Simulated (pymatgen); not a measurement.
# X-ray and neutron powder patterns of V₃CoO₈

V₃CoO₈ in the monoclinic space group Cm, a = 12.276 Å, b = 3.756 Å, c = 6.563 Å and β = 107.1° (computed by DFT). The two patterns below are simulations from the same structure, for X-rays of 0.6199 Å and neutrons of 1.225 Å (without magnetic scattering). The axis d doesn’t depend on the wavelength, so lines of the same planes stand at the same place.

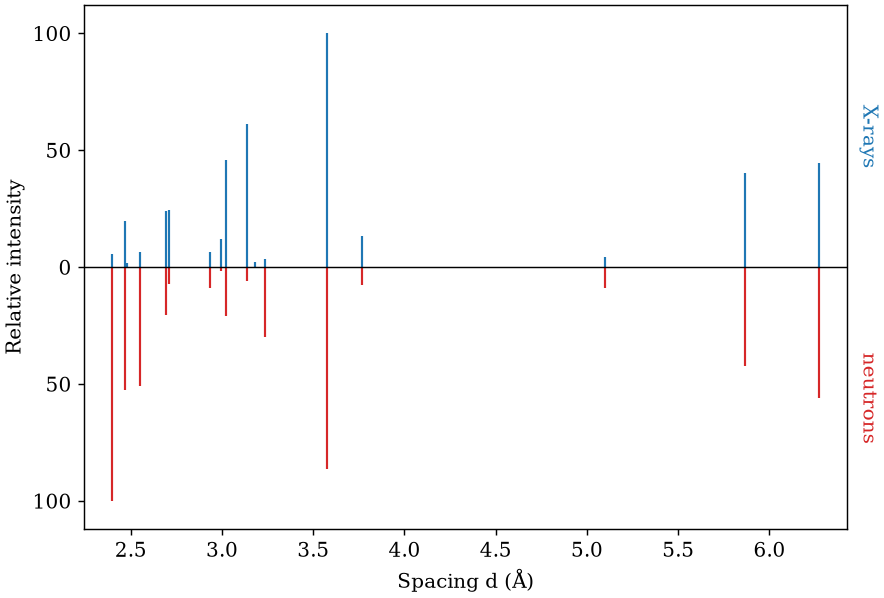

In the range that both cover, (110) (d = 3.577 Å) is the strongest line with X-rays and (401) (d = 2.399 Å) with neutrons. (401) goes from 6 % with X-rays to 100 % with neutrons. (002) goes from 61 % with X-rays to 6 % with neutrons. X-rays scatter from electrons, so Co with 27 of them outweighs O with 8, and the atoms' scattering falls off towards small d. Neutrons scatter from nuclei, without such a fall-off, and with scattering lengths that have nothing to do with the number of electrons: 2.5 fm for Co, −0.4 fm for V and 5.8 fm for O. The negative sign of V means a phase opposite to that of the other nuclei. The X-ray pattern was computed with the atoms at rest, the neutron pattern with B factors of 1.1 to 1.8 Å². Both patterns are scaled to their strongest line in the range shown; lines under about 1 % are missing. The structure is taken as given: this run doesn't tell whether it is the form that the compound takes at room conditions.

Wall times of the underlying runs (pymatgen, V3CoO8), all on 1 thread of Arm Neoverse V2, shared host:

| run | wall time |
| --- | --- |
| X-ray powder pattern | 1.4 s |
| neutron powder pattern | 1.2 s |
